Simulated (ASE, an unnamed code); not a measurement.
# Localised basis functions on Pnnm (COD entry) AlH3, size series (1152 atoms), part 2 of 2

Wanted: errors and times of a linear-scaling basis for Pnnm (COD entry) AlH3, size series (1152 atoms). A setting counts as converged where the r.m.s. difference of forces stays under 1 % of the r.m.s. force.

unnamed code; Kohn-Sham DFT, PBE, PAW (set soft_2), plane waves.

The cell: 288 Al and 864 H. Sampling is at Γ alone, for a cell whose shortest periodic width is 22 Å.

So far. Step 3 (Support functions medium): Forces differ from the reference by 0.73 meV/Å r.m.s., 0.20 % of their size, well within a tolerance of 1 %; the energy by -1.8 meV/atom. The two runs also began from different starting densities, which bears on cycles and time. Step 4 (Truncated density matrix): Forces differ from the reference by 0.76 meV/Å r.m.s., 0.21 % of their size, well within a tolerance of 1 %; the energy by -1.8 meV/atom.

**6. What the reference run shows (continued)**

States in the cell by windows of 1 eV, zero at the Fermi level; some projections on atomic orbitals stand beside the total:

| from (eV) | to (eV) | total | H s | Al p | Al s |
| --- | --- | --- | --- | --- | --- |
| -10 | -9 | 0.0 | 0.0 | 0.0 | 0.0 |
| -9 | -8 | 64.2 | 33.1 | 7.8 | 22.2 |
| -8 | -7 | 127.8 | 60.4 | 24.3 | 41.3 |
| -7 | -6 | 124.8 | 61.0 | 30.2 | 32.1 |
| -6 | -5 | 162.7 | 80.6 | 44.7 | 35.7 |
| -5 | -4 | 132.2 | 69.1 | 42.5 | 19.2 |
| -4 | -3 | 298.1 | 159.3 | 124.9 | 10.7 |
| -3 | -2 | 284.0 | 174.3 | 98.4 | 8.8 |
| -2 | -1 | 293.1 | 207.2 | 70.7 | 12.0 |
| -1 | 0 | 234.7 | 194.2 | 31.8 | 5.0 |
| 0 | 1 | 6.4 | 6.0 | 0.2 | 0.1 |
| 1 | 2 | 0.0 | 0.0 | 0.0 | 0.0 |
| 2 | 3 | 0.8 | 0.1 | 0.2 | 0.5 |
| 3 | 4 | 151.2 | 18.7 | 42.0 | 82.3 |
| 4 | 5 | 204.3 | 25.0 | 77.0 | 66.6 |

With fixed occupations the program's Fermi level is the highest filled level; weight inside the gap is the broadening of levels at its edges.

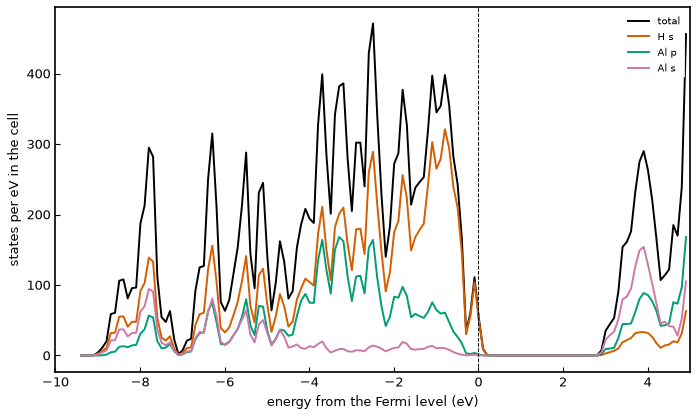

Total and projected density of states, with the broadening of the input.

Not all projections were asked for or kept, so they needn't add up to the total.

The levels nearest the highest filled one (over half full), pooled over k-points and spins:

| level less the highest filled one (eV) | occupation |
| --- | --- |
| -0.0976 | 2 |
| -0.0976 | 2 |
| -0.0976 | 2 |
| -0.0976 | 2 |
| 0 | 2 |
| 0 | 2 |
| 3.04 | 0 |
| 3.04 | 0 |
| 3.07 | 0 |
| 3.07 | 0 |
| 3.21 | 0 |
| 3.21 | 0 |

Mean Löwdin charges: Al +0.70, H -0.21 e (they miss 1.2 % of the electrons, so they add up to more than the cell's charge). The largest share in the top eV of filled states is H s (84 % of the projected weight), and in the lowest eV of empty states Al s (57 % of the projected weight).

**7. Distances and neighbours**

These statistics describe the geometry on which the runs were made.

Density 1.31 g/cm³, 9.523 Å³ an atom.

Pair distribution functions g(r), in bins of 0.2 Å:

| r (Å) | total | H-H | H-Al | Al-Al |
| --- | --- | --- | --- | --- |
| 1.60 | 1.35 | 0.00 | 3.60 | 0.00 |
| 1.80 | 2.43 | 0.00 | 6.50 | 0.00 |
| 2.00 | 0.00 | 0.00 | 0.00 | 0.00 |
| 2.20 | 0.67 | 1.19 | 0.00 | 0.00 |
| 2.40 | 1.94 | 3.46 | 0.00 | 0.00 |
| 2.60 | 1.25 | 2.06 | 0.00 | 1.47 |
| 2.80 | 0.33 | 0.58 | 0.00 | 0.00 |
| 3.00 | 0.83 | 0.99 | 0.71 | 0.00 |
| 3.20 | 0.49 | 0.00 | 0.65 | 4.01 |
| 3.40 | 0.60 | 0.40 | 0.56 | 2.64 |
| 3.60 | 1.12 | 0.81 | 1.77 | 0.00 |
| 3.80 | 2.03 | 1.72 | 2.82 | 0.00 |
| 4.00 | 1.43 | 1.41 | 1.71 | 0.00 |
| 4.20 | 0.46 | 0.31 | 0.76 | 0.00 |
| 4.40 | 0.80 | 1.19 | 0.35 | 0.00 |
| 4.60 | 1.41 | 1.78 | 0.31 | 4.71 |
| 4.80 | 0.89 | 0.53 | 1.58 | 0.00 |
| 5.00 | 0.46 | 0.54 | 0.27 | 0.83 |
| 5.20 | 1.19 | 1.44 | 0.75 | 1.51 |
| 5.40 | 1.26 | 1.50 | 0.71 | 2.45 |
| 5.60 | 0.66 | 0.46 | 1.08 | 0.00 |
| 5.80 | 1.15 | 1.07 | 1.20 | 1.51 |
| 6.00 | 1.29 | 0.62 | 2.52 | 0.00 |
| 6.20 | 1.08 | 1.56 | 0.53 | 0.00 |
| 6.40 | 0.83 | 0.82 | 0.74 | 1.51 |
| 6.60 | 0.87 | 1.06 | 0.62 | 0.69 |
| 6.80 | 1.00 | 0.68 | 1.30 | 1.98 |
| 7.00 | 1.17 | 1.21 | 1.30 | 0.00 |

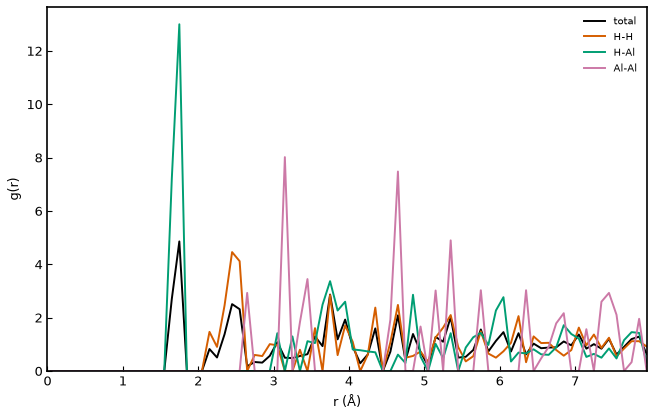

Pair distribution functions.

Bonds by pair of elements; cutoffs follow the first minimum of g(r), held within bounds set by covalent radii, and pairs that aren't listed don't count as bonded:

| pair A-B | cutoff (Å) | bonds | mean length (Å) | spread (Å) | shortest (Å) | B about A | A about B |
| --- | --- | --- | --- | --- | --- | --- | --- |
| H-Al | 2.17 | 1728 | 1.74 | 0.053 | 1.67 | 2 | 6 |

How many atoms have how many bonded neighbours:

| element | mean | 2 | 6 |
| --- | --- | --- | --- |
| Al | 6 | 0 | 288 |
| H | 2 | 864 | 0 |

For some of the pairs, g(r) has its first main peak near 2.47 Å (H-H) and 1.73 Å (H-Al). Counting bonds as in the table, all Al atoms have 6 and all H atoms have 2 bonded neighbours.

A closer look about H715, picked at random: 11 atoms, nearest first, numbered in the order of the input, with positions taken from that point.

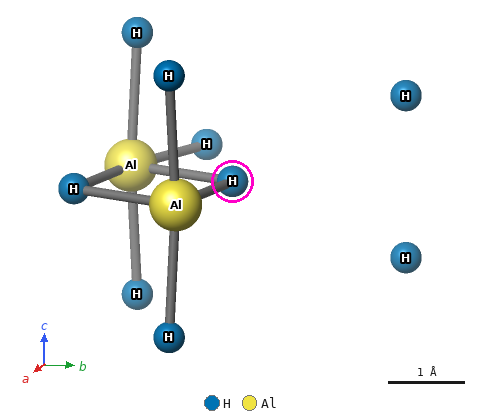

The atoms of the table, within 2.6 Å (arrows a, b, c point along x, y, z); some may hide others; the central atom is ringed.

| atom | x | y | z | distance (Å) | bonds |
| --- | --- | --- | --- | --- | --- |
| H715 | 0.00 | 0.00 | 0.00 | 0.00 | 2 |
| Al701 | 1.65 | -0.33 | 0.00 | 1.68 | 6 |
| Al702 | -0.64 | -1.58 | 0.00 | 1.71 | 6 |
| H716 | 1.01 | -1.92 | 0.00 | 2.16 | 2 |
| H703 | -2.19 | -0.96 | 0.00 | 2.39 | 2 |
| H708 | -0.78 | -1.53 | -1.78 | 2.47 | 2 |
| H711 | -0.78 | -1.53 | 1.78 | 2.47 | 2 |
| H707 | 1.78 | -0.39 | -1.78 | 2.55 | 2 |
| H712 | 1.78 | -0.39 | 1.78 | 2.55 | 2 |
| H706 | -0.91 | 2.15 | -1.10 | 2.58 | 2 |
| H709 | -0.91 | 2.15 | 1.10 | 2.58 | 2 |

The column of bonds counts only the pairs H-Al within 2.17 Å; other neighbours, such as metal atoms beside each other in a compound, aren't counted, and periodic images can show an atom twice.

**8. Results**

- free energy per atom: -146.2421 eV/atom
- density: 1.308 g/cm³
- pressure: 0.1867 GPa
- r.m.s. force component: 0.3615 eV/Å
- gap (highest filled to lowest empty level): 3.037 eV
- wall time of the 3 DFT runs: 23 s

In words: Against plane waves at 420 eV, the forces differ by 0.73 meV/Å (0.20 %) with support functions medium. Differences between support functions and plane waves include what basis error the plane-wave run still has.

The highest filled and lowest empty levels differ by 3.04 eV (at Γ alone); a semilocal functional tends to put such gaps too low. Counting bonds as in the table, all Al atoms have 6 and all H atoms have 2 bonded neighbours.

What to keep in mind: The geometry starts from published positions and isn't relaxed at this level: its force components are 0.36 eV/Å r.m.s. The stress is far from hydrostatic: its diagonal is -1.1, 4.2, -2.5 GPa, compression counted positive.

Measured cost of the runs behind these results (unnamed code, AlH3, 1152 atoms, k-mesh 1×1×1, cutoff 420 eV), all on 1 × NVIDIA GB200 with 32 threads of Arm Neoverse V2, shared host:

| run | level | runs | wall time |
| --- | --- | --- | --- |
| SCF and DOS | PBE | 1 | 11 s |
| SCF | PBE, medium-accuracy support functions | 2 | 5.5 to 6 s each |

[Hosts, paths, dates, database ids (printed as entryN), source tags and the programs' standing remarks are cut or masked in the printed files.]
